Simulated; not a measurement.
# How the magnetic order of CrAgO₂ melts

CrAgO₂, trigonal, space group R3̄m (No. 166), with a = 2.985 Å and c = 18.510 Å. Classical Heisenberg spins (432 of them), simulated by Monte Carlo with exchange couplings computed with PBEsol with a Hubbard term (U − J = 3.5 eV on Cr, a chosen value on which the result depends).

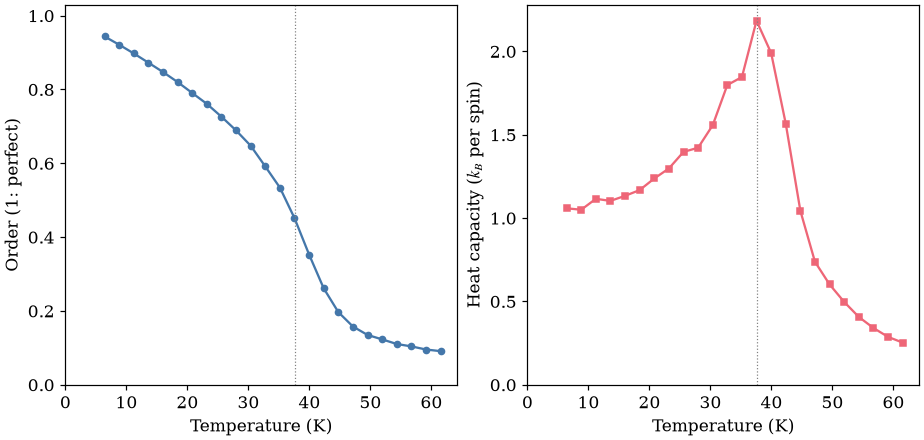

The heat capacity peaks near 38 K, where the antiferromagnetic order breaks down; the grid of temperatures makes this uncertain by some 2 K. Mean-field theory with the same couplings puts the transition at 54 K, about 40 % higher, because it leaves out the fluctuations of neighbouring spins. Couplings and temperature belong to the order that was computed; the real material may order differently. Above the peak a little order remains because the simulated piece of crystal is finite, and the scatter of the points is statistical. Towards low temperature the heat capacity tends to one k_B per spin, not to zero: the spins are classical vectors.

Cost of the run (SCF, exchange couplings and bands, from a saved state, PBEsol+U, spin-polarised, CrAgO2, 8 atoms, k-mesh 5×10×10, cutoff 420 eV): 18 min of wall time on 4 threads of Arm Neoverse V1, shared host. The earlier runs whose files it reads are not counted.
